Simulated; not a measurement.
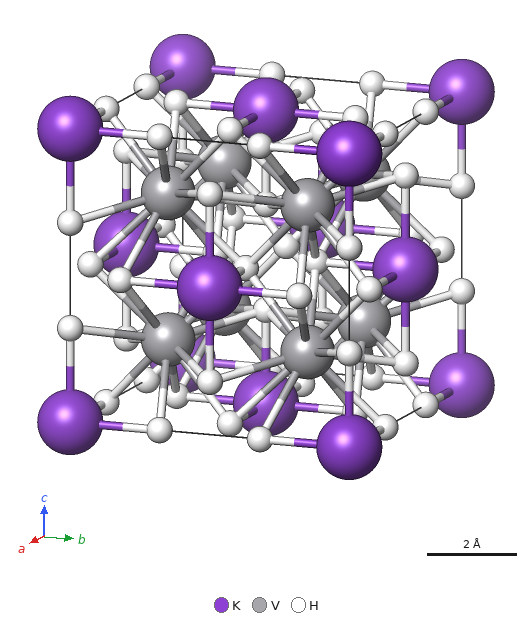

*The structure (ball-and-stick view of the cell 4 times as large as that of the calculation, set on its symmetry axes, seen slightly off an axis).*

**KV2H6: band-structure calculation**

KV2H6 (Fm-3m, 9 atoms in the cell), computed with DFT PBE, scalar-relativistic, plane waves, PAW, spin-polarised.

The structure was made by a generator, so it may or may not be a known phase.

Input file:
```yaml
crystal:
  lattice:
    - [0.0, 3.404931237, 3.404931237]
    - [3.404931237, 0.0, 3.404931237]
    - [3.404931237, 3.404931237, 0.0]
  atoms:
    - { symbol: K, position: [0.0, 0.0, 0.0] }
    - { symbol: V, position: [0.75, 0.75, 0.75], spin: 2.5 }
    - { symbol: V, position: [0.25, 0.25, 0.25], spin: 2.5 }
    - { symbol: H, position: [0.6800023043, 0.6800023043, 0.3199976957] }
    - { symbol: H, position: [0.3199976957, 0.6800023043, 0.3199976957] }
    - { symbol: H, position: [0.6800023043, 0.3199976957, 0.3199976957] }
    - { symbol: H, position: [0.3199976957, 0.3199976957, 0.6800023043] }
    - { symbol: H, position: [0.6800023043, 0.3199976957, 0.6800023043] }
    - { symbol: H, position: [0.3199976957, 0.6800023043, 0.6800023043] }
basis:
  ecutwfc: 420
kpoints:
  mp_grid: { grid: [10, 10, 10] }
  band_path:
    path:
      - [[0.0, 0.0, 0.0], [0.5, 0.0, 0.5], [0.625, 0.25, 0.625]]
      - [[0.375, 0.375, 0.75], [0.0, 0.0, 0.0], [0.5, 0.5, 0.5], [0.5, 0.25, 0.75], [0.5, 0.0, 0.5]]
    npoints: 14
hamiltonian:
  xc: pbe
scf:
  occupations: { method: gaussian, width: 0.1 }
  n_extra_bands: 22
output:
  forces: true
  stress: true
  eigenvalues: true
  populations: true
  dos: { projected: true, de: 0.02, nscf_kmesh: { grid: [12, 12, 12] } }
  bader: true
  write_density: true
  write_potential: true
  elf: true
  volumetric_format: npy
magnetization:
  spin_polarized: true
checkpoint:
  read: start.run
  write: ck
  compress: false
  write_wavefunctions: false
  write_every: 100000
```

Launch command:
```bash
dft run input.yaml --threads 1 --pin off --max-ram 2048MiB --backend cpu --events-out ev --progress --plain --runs-dir out
```

Log:
```
Warning: checkpoint.read: spin seed differs: saved 5eb1d5cbbb17…, current 8e3de9ed8293…; the loaded state replaces the seed-built initial guess (but the starting_ns of a DFT+U solve that opens without the state's occupation matrices), so the run may converge into the producing seed's basin, or, where the symmetry group that follows from this deck's starting moments and starting_ns does not hold the saved magnetisation, lose that magnetisation at its first build. Where atoms have moved since the state was saved, this difference can also decide whether moments are moved with them. A self-consistent run of this deck without the state starts from its starting moments and, under a DFT+U term, its starting_ns
scf.n_extra_bands = 22 over 21 filled bands (N_el = 41.0): the run solves 43 bands
Engine: dft, x86_64-unknown-linux-gnu
Pseudopotentials: kind: paw
Pseudopotential: K, paw, valence charge 9, recommended cutoff 420 eV (normal), K.paw
Pseudopotential: V, paw, valence charge 13, recommended cutoff 420 eV (normal), V.paw
Pseudopotential: H, paw, valence charge 1, recommended cutoff 420 eV (normal), H.paw
Functional definition: PBE
  parameter kappa = 0.804
  parameter beta = 0.06672455060314922
  exchange = pbe_x(kappa = kappa, mu = beta*pi^2/3)
  correlation = pbe_c(beta = beta)
Crystal: 9 atoms, lattice volume = 78.951 Å³
Basis set: ecut = 420 eV, 1471 PW (Γ), exchange–correlation on 72×72×72 points (8 copies of the dense FFT grid, shifted against one another)
Bands: 43, of which v1, the nominal top of the filled ones, is band 21 counted from 1 (20 counted from 0)
Symmetry: 48 space group operations
Space group: Fm-3m (ITA 225), of the structure as read, at distance tolerance 4.3e-5 Å
Magnetic group: BNS 225.116 (UNI 1618), of the structure as read, at distance tolerance 4.3e-5 Å
k-points: 47 of 1000
Non-local potential: K, projectors of the file, l = 0: 3, l = 1: 2, l = 2: 2
Non-local potential: V, projectors of the file, l = 0: 3, l = 1: 2, l = 2: 3, l = 3: 1
Non-local potential: H, projectors of the file, l = 0: 2, l = 1: 1
PAW form: soft (Blöchl's): semilocal exchange-correlation on the pseudo side does not see the compensation charge
PAW one-centre angular grid: K, 110 points (default); XC on 64 Gauss nodes
PAW one-centre angular grid: V, 590 points (default); XC on 64 Gauss nodes
PAW one-centre angular grid: H, 110 points (default); XC on 64 Gauss nodes
Initial density: read from a saved state, or passed on in memory by an earlier SCF of this step, an earlier step, the calling program or the single point that the run made first
Stability of the state it starts from, as read at its close in the collinear treatment: not read negative (Ritz values of 1 − χ₀K, real part plus size of imaginary part, from 0.57 to 1.1, by its mixing steps under the symmetry group of the SCF that read it); its run was given moments
Starting moments: Σ|m| = 5 μB on 2 of 9 sites; this step starts from the density that it was given
Initial wavefunctions: pseudopotential atomic-orbital guess
Functional: x = pbe(κ = 0.804, μ = 0.2195149727645171), c = pbe(β = 0.06672455060314922)
iter 1 solved again at ethr=4.38e-6 eV; its pass at ethr=3.10e-3 eV (dr2=1.80e-3 eV) is discarded
SCF iter   1: F=—  HF=-7448.421814 eV  |F-HF|=—  |Δ(HF+E_count)|=         —  Δρ=5.07e-7 (↑4.15e-7 ↓5.07e-7)  dr2=3.12e-10  dr2_m=7.97e-11  M=5.590 μB ∫|m|=6.374 μB  β_m=0.30  ethr=4.38e-6  ⟨swp⟩=3.6  Hψ=25225  notcnv=0
eigensolver tolerance schedule: the retry pair's looser diagonalisation over-reported the residual by 5754417.65 of it (diagonalisation noise at an unbounded share of the residual, at the tolerance the schedule requests for it); recorded, not acted on — ethr = c·dr2/N_el stays at c = 1.0e-1
preconditioner: auto → Kerker (q_TF=auto, 2.446 Å⁻¹)  [metal: Δε(μ)=0.014 eV  Ē_g=12.537 eV  σ=0.100 eV  W_gap=0.08  n_scr=14 (ndim 8)  ℏωp=20.0 eV  f_vac=0.000  D(μ)=5.98/eV (n_scr^D=64)]
spin=Collinear: Kerker preconditioning applied to the charge; magnetization (m = ρ↑ − ρ↓) channel mixes plain (no charge-response kernel on spin).
SCF iter   2: F=—  HF=-7448.421816 eV  |F-HF|=—  |Δ(HF+E_count)|=   2.16e-6  Δρ=1.36e-7 (↑9.88e-8 ↓1.36e-7)  dr2=1.40e-11  dr2_m=5.35e-12  M=5.590 μB ∫|m|=6.374 μB  β_m=0.27  ethr=1.00e-12  ⟨swp⟩=11.2  Hψ=22826  notcnv=0
SCF iter   3: F=-7448.421816 eV  HF=-7448.421816 eV  |F-HF|=9.09e-13  |Δ(HF+E_count)|=  3.64e-12  Δρ=1.07e-7 (↑7.80e-8 ↓1.07e-7)  dr2=8.92e-12  dr2_m=3.35e-12  M=5.590 μB ∫|m|=6.374 μB  ethr=1.00e-12  ⟨swp⟩=3.0  Hψ=11150  notcnv=0
SCF 1 converged in 3 iterations: F = -7448.421816 eV  dr2 = 8.92e-12
  greatest PAW one-centre occupation: 0.999 electrons in one spin orbital (limit 2), on the V atom at site 2 (counted from 0), in its partial waves of l = 0
WARN: this result may not be the lowest state: it starts from a saved state, and a run that led to that state saw a lower one. See that run's warnings
NSCF: frozen V_eff on 86 k-points
NSCF: frozen V_eff on 72 k-points
SCF converged after 3 iterations
Magnetization: 5.5898 μB (23.2949 up, 17.7051 down)
Absolute magnetization: 6.3740 μB (∫|ρ↑−ρ↓|, with the PAW one-centre terms)
Spin contamination: 0.1768 ħ² per cell (⟨S²⟩ above its minimum at these occupations)
Per-site moments (μB) at R_I (Å): [(0.052894898942574965, 0.8988953736319842), (2.2726092264499633, 1.0124330887913078), (2.2726092264499638, 1.0124330887913078), (-0.05920797022621512, 0.715081194359412), (-0.05920797022621488, 0.715081194359412), (-0.05920797022621466, 0.715081194359412), (-0.059207970226214865, 0.715081194359412), (-0.05920797022621499, 0.715081194359412), (-0.05920797022621464, 0.715081194359412)]
Free energy (F): -7448.421816 eV
Harris-Foulkes:  -7448.421816 eV  (|F-HF|=9.09e-13)
Internal energy: -7448.391913 eV  (E = F + TS)
E sigma→0 (E₀):  -7448.406865 eV
Entropy (-TS):   -0.029902 eV (-3.322 meV/atom)
Fermi energy:    8.588748 eV
--- Per-component energies (eV) ---
  E_band       = -539.426328
  E_kinetic    = 1001.391167
  E_local      = -3094.603849  (includes V_loc(G=0)·N_el)
  E_nonlocal   = -57.167108
  E_hartree    = 1304.645713
  E_xc         = -444.223529
  E_vxc        = -558.009812  (∫ρ·V_xc dr)
  E_paw        = -3018.442382  (= ΣΔE_a)
  E_vpaw       = -440.322492  (= ΣTr[D̂ρ^β])
  E_aug_tail   = -0.005616  (compensation charges beyond the density's cutoff)
  E_ewald      = -3139.986310
  E_smearing   = -0.029902  (= −TS)
  E_closure    = -0.000000  (closes the sum)
  Σ components = -7448.421816   (vs F -7448.421816, Δ=0.00e0)
--- Forces (eV/Å), atoms counted from 1 ---
  atom   1  K      0.00000000    -0.00000000     0.00000000
  atom   2  V     -0.00000000     0.00000000     0.00000000
  atom   3  V     -0.00000000     0.00000000     0.00000000
  atom   4  H     -0.00000000     0.00000000     0.00012111
  atom   5  H      0.00000000    -0.00012111     0.00000000
  atom   6  H     -0.00012111    -0.00000000     0.00000000
  atom   7  H      0.00000000    -0.00000000    -0.00012111
  atom   8  H     -0.00000000     0.00012111     0.00000000
  atom   9  H      0.00012111     0.00000000     0.00000000
  max |Σ_I F_I| component: 6.65e-18 eV/Å
--- Stress (GPa, compression-positive) ---
       -0.015369      -0.000000      -0.000000
        0.000000      -0.015369      -0.000000
       -0.000000      -0.000000      -0.015369
  P = ⅓ Tr σ = -0.0154 GPa (-0.154 kbar)
--- Band table (eV; the first three rows and the last of 94) ---
  k-point 0 ↑: bands = ["-56.2751", "-56.2670", "-30.1688", "-30.1688", "-30.1688", "-30.1360", "-30.1360", "-30.1360", "-21.0216", "-4.9345", "-4.9345", "-4.9345", "-0.7047", "5.2874", "5.2874", "5.2874", "6.0360", "6.0360", "8.5924", "8.5924", "8.5924", "9.4645", "9.4645", "10.1492", "10.1492", "10.1492", "10.4745", "10.4745", "10.4745", "10.6755", "11.3957", "11.3957", "14.8951", "17.1270", "17.1270", "17.1270", "20.5491", "20.5491", "20.5491", "20.7031", "20.7031", "24.2141", "24.7272"]
  k-point 1 ↑: bands = ["-56.2749", "-56.2672", "-30.1682", "-30.1681", "-30.1681", "-30.1370", "-30.1368", "-30.1368", "-21.0206", "-4.9599", "-4.9337", "-4.9337", "-0.5901", "5.1143", "5.1834", "5.1834", "6.2045", "6.2045", "8.5671", "8.5671", "8.6034", "9.1900", "9.1900", "9.3012", "10.0664", "10.0664", "10.6447", "10.8390", "10.8390", "11.4590", "11.4701", "11.4701", "15.2967", "16.6781", "17.0232", "17.0232", "20.4178", "20.4178", "20.7020", "20.7020", "20.8345", "23.9564", "23.9564"]
  k-point 2 ↑: bands = ["-56.2743", "-56.2678", "-30.1663", "-30.1658", "-30.1658", "-30.1399", "-30.1393", "-30.1393", "-21.0179", "-5.0216", "-4.9314", "-4.9314", "-0.2766", "4.6658", "5.0143", "5.0143", "6.5538", "6.5538", "8.4754", "8.4841", "8.4841", "8.6185", "8.7554", "8.7554", "9.9704", "9.9704", "10.7909", "11.1748", "11.1748", "11.9337", "11.9337", "12.3713", "15.9300", "16.4156", "16.6956", "16.6956", "19.8853", "19.8853", "20.9254", "20.9254", "21.2161", "23.4186", "23.4186"]
  k-point 46 ↓: bands = ["-53.8529", "-53.8520", "-27.7788", "-27.7755", "-27.7575", "-27.7435", "-27.7266", "-27.7254", "-20.9340", "-4.9409", "-4.9044", "-4.8802", "0.4370", "4.7548", "4.8849", "5.0835", "7.3222", "8.8457", "9.1605", "9.1773", "10.4412", "10.5552", "10.5765", "10.9357", "11.3670", "11.3971", "11.5472", "12.1919", "12.5724", "13.0835", "14.8302", "16.2311", "17.2614", "17.3761", "18.2960", "19.1696", "19.7482", "19.8422", "20.1217", "20.2229", "22.3757", "23.8609", "24.1496"]
--- Löwdin populations: 9 sites ---
  site symbol       q [e]    m [muB]
     0      K      8.3057     0.0316
     1      V     12.4931     2.9600
     2      V     12.4931     2.9600
     3      H      1.2096    -0.0930
     4      H      1.2096    -0.0930
     5      H      1.2096    -0.0930
     6      H      1.2096    -0.0930
     7      H      1.2096    -0.0930
     8      H      1.2096    -0.0930
  spilling = 0.010984 (of n_electrons = 41.000000)
--- Bader charges: 9 sites ---
  site symbol  charge [e]  shift [e]    m [muB]
     0      K      0.4445     0.0001     0.1660
     1      V      0.8837     0.0001     2.7355
     2      V      0.8837     0.0001     2.7355
     3      H     -0.3687     0.0000    -0.0078
     4      H     -0.3686     0.0000    -0.0079
     5      H     -0.3686     0.0000    -0.0079
     6      H     -0.3686     0.0000    -0.0079
     7      H     -0.3686     0.0000    -0.0079
     8      H     -0.3687     0.0000    -0.0078
  estimated error of the sums over rays = 6.5e-4 e
```

File bader_charges.tsv:
```
# site	symbol	x_ang	y_ang	z_ang	partial_charge_e	electrons	volume_ang3	relative_density_drop	shared_charge_e	partial_wave_shift_e	spin_moment_mub
# quadrature_error_electrons = 6.5e-4
0	K	0.0000	0.0000	0.0000	0.44447	18.55553	13.62	-	0.44447	0.00006	0.16600
1	V	5.1074	5.1074	5.1074	0.88370	22.11630	14.62	-	0.88370	0.00011	2.73548
2	V	1.7025	1.7025	1.7025	0.88369	22.11631	14.62	-	0.88369	0.00011	2.73548
3	H	3.4049	3.4049	4.6307	-0.36868	1.36868	6.02	-	-0.36868	0.00003	-0.00784
4	H	3.4049	2.1791	3.4049	-0.36864	1.36864	6.01	-	-0.36864	0.00003	-0.00785
5	H	2.1791	3.4049	3.4049	-0.36862	1.36862	6.01	-	-0.36862	0.00003	-0.00786
6	H	3.4049	3.4049	2.1791	-0.36863	1.36863	6.01	-	-0.36863	0.00003	-0.00786
7	H	3.4049	4.6307	3.4049	-0.36864	1.36864	6.01	-	-0.36864	0.00003	-0.00785
8	H	4.6307	3.4049	3.4049	-0.36866	1.36866	6.01	-	-0.36866	0.00003	-0.00785
```

File populations.tsv:
```
# site	symbol	l	j	q_up	q_dn
# orbitals = lowdin
# n_electrons = 41.000000
# spilling = 0.010984
0	K	0_3S	-	0.984674	0.983668
0	K	0_4S	-	0.209103	0.198033
0	K	1_3P	-	2.974865	2.955311
1	V	0_3S	-	0.994327	0.994320
1	V	0_4S	-	0.313324	0.204199
1	V	1_3P	-	2.998624	2.998029
1	V	2_3D	-	3.420281	0.569983
2	V	0_3S	-	0.994327	0.994320
2	V	0_4S	-	0.313324	0.204199
2	V	1_3P	-	2.998624	2.998029
2	V	2_3D	-	3.420281	0.569983
3	H	0_1S	-	0.558325	0.651315
4	H	0_1S	-	0.558325	0.651315
5	H	0_1S	-	0.558325	0.651315
6	H	0_1S	-	0.558325	0.651315
7	H	0_1S	-	0.558325	0.651315
8	H	0_1S	-	0.558325	0.651315
```

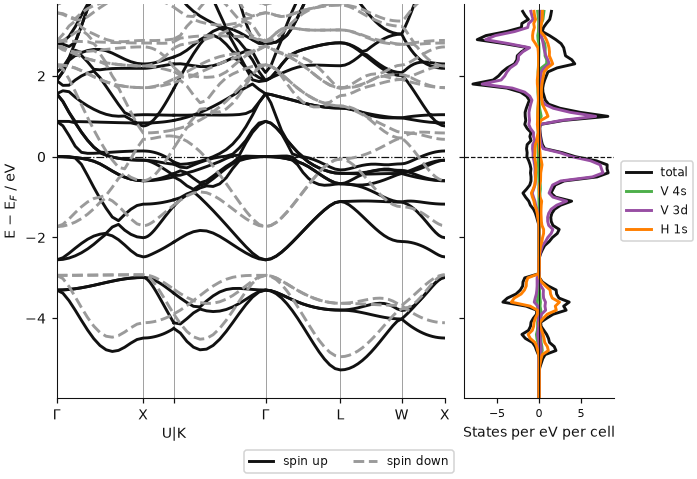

*Band structure along Γ–X–U|K–Γ–L–W–X and density of states (projected on Löwdin-orthogonalised atomic shells), with energies from the Fermi level.*

Bands cross the Fermi level: a metal at this level of theory.

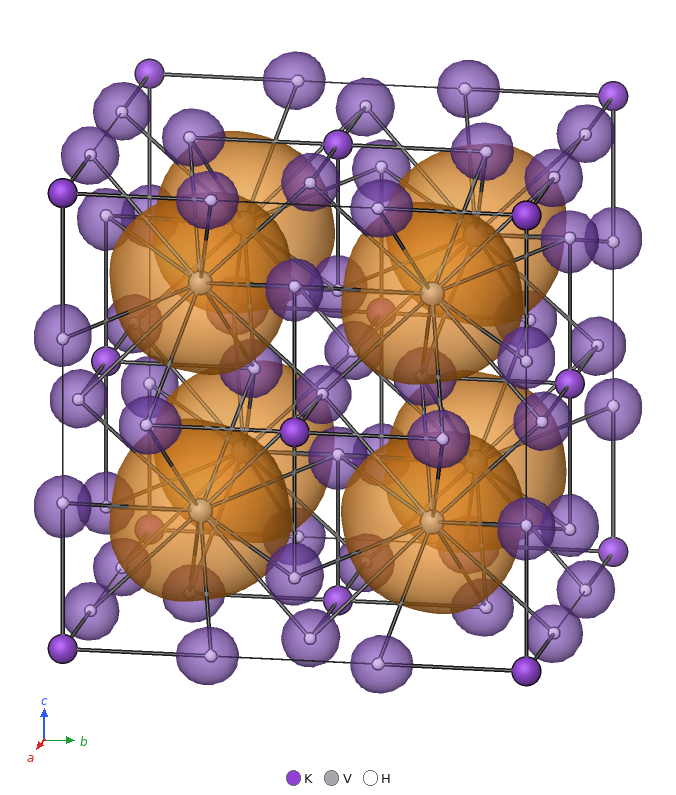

*Isosurfaces of the magnetisation density (up minus down) at +0.05 (orange) and −0.05 e/Å³ (purple), seen slightly off an axis. Sticks mark near contacts. The outline is the cell set on symmetry axes.*

The cell of the calculation (9 atoms) carries 5.6 μB net. The fields are those of the smooth PAW valence density.

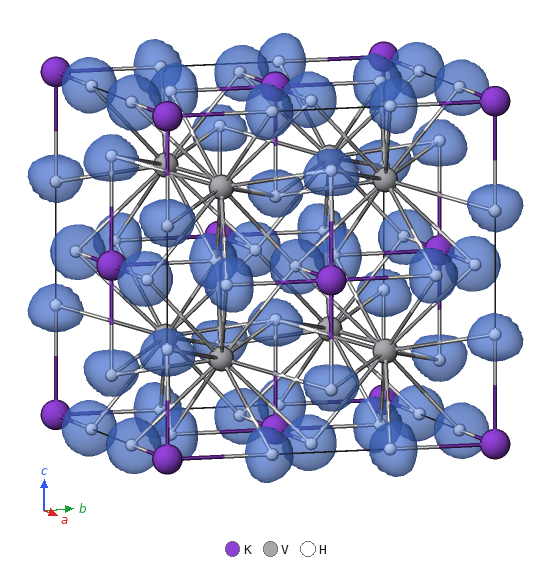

*Isosurface of the electron localisation function at 0.9 (blue), seen slightly off an axis. Core shells and regions of very low density are left out. Sticks mark near contacts. The outline is the cell set on symmetry axes.*

The ELF exceeds this value in 24 regions around hydrogen nuclei, counted in one cell of 36 atoms. Along the contacts the grid gives the following. K–H (2.18 Å): the ELF climbs to about 1 towards the hydrogen, as it does in any bond to H.

Results in brief:

- outcome: converged
- space group (tolerance 0.01 Å): Fm-3m (225)
- electrons treated: 41
- free energy: −7448.4218 eV
- Fermi energy: 8.589 eV
- gap on the k-point mesh: none (metallic)
- net moment of the cell: 5.59 μB
- integrated absolute moment: 6.37 μB
- pressure: −0.02 GPa
- largest force (length of the vector): under 0.001 eV/Å
- hardware: 1 thread of Intel Xeon (Emerald Rapids), 128 GiB of memory available, shared host
- wall time: 49 s
- peak memory: 0.66 GiB

Remarks:

Warnings of the run: the state was not tested for a lower one. A lower state was found for this cell.
